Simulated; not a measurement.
## GaP (F-43m): largest Born charge in size, a third of the trace against strain, fitted and tested on a withheld row

System: GaP (F-43m), 1 P and 1 Ga in the cell. From the study “GaP (F-43m) under uniaxial strain along [001]”.

Method: DFT LDA, scalar-relativistic, plane waves, PAW; PAW set soft_1. Settings shared by all rows: cutoff 420 eV. The PAW files were made for PBE; the program adapts parts of them to the functional of the run, but their partial waves stay those of PBE, an approximation that was not tested in this session. Only the zone centre was solved, so an instability at another wavevector cannot show here.

Stress is positive in compression; energies are extrapolated to zero smearing, and E0 is that at rest; the edges not held and the atoms are relaxed in each cell.

Computed values, one withheld:

```csv
strain (%),"largest Born charge in size, a third of the trace (e)"
-4,2.0341
-3,?
-2,2.0372
-1,2.0412
0,2.0466
1,2.0535
2,2.0621
3,2.0717
4,2.0827
```

Q: Fit the rows given and predict the largest Born charge in size, a third of the trace at strain = -3 %.

**Law.** No simple law fixes how Z* follows the strain; it is smooth while the state stays the same, so a cubic is fitted. In symbols, Z* = c0 + c1 x + c2 x² + c3 x³, x in %, with largest Born charge in size, a third of the trace in e.

**Fit.** Least squares on 8 rows gives c0 = 2.04664, c1 = 0.0062397, c2 = 7.3565e-4 and c3 = -1.0234e-5.

```csv
strain (%),computed,fit,computed − fit
-4,2.0341,2.03411,-0.00001
-2,2.0372,2.03719,0.00001
-1,2.0412,2.04115,0.00005
0,2.0466,2.04664,-0.00004
1,2.0535,2.05361,-0.00011
2,2.0621,2.06198,0.00012
3,2.0717,2.07170,0.00000
4,2.0827,2.08271,-0.00001
```

At zero strain Z* changes by 0.305 % for each percent of strain.

**Prediction.** At strain = -3 % the law predicts 2.03482 e. The computed value is 2.0348 e, within one unit of its last digit of the prediction. The row lies between fitted rows, so this is an interpolation. The miss is of the size of the rounding of the printed values.

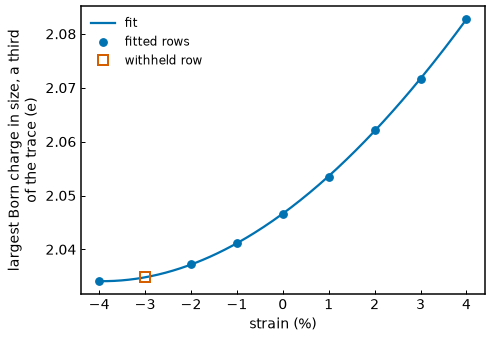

The rows, the fitted law and the withheld row.

Wall times in the study that this comes from, which may hold more runs than are used here (LDA, GaP, 2 atoms, cutoff 420 eV), all on 4 threads of Arm Neoverse V1, shared host:

| run | k-mesh | runs | wall time |
| --- | --- | --- | --- |
| cell relaxation | 8×8×8 | 1 | 3.4 s |
| cell relaxation | 12×12×12 | 9 | 3 to 11 s each |
| DFPT phonons | 12×12×12 | 9 | 33 s to 2 min each |

[Logs are printed without paths, hosts, clocks, repeated set-up lines and the standing remarks that a program may print on its own settings, such as how far it seeks lower states.]

[Hosts, paths, dates, database ids (printed as entryN), source tags and the programs' standing remarks are cut or masked in the printed files.]
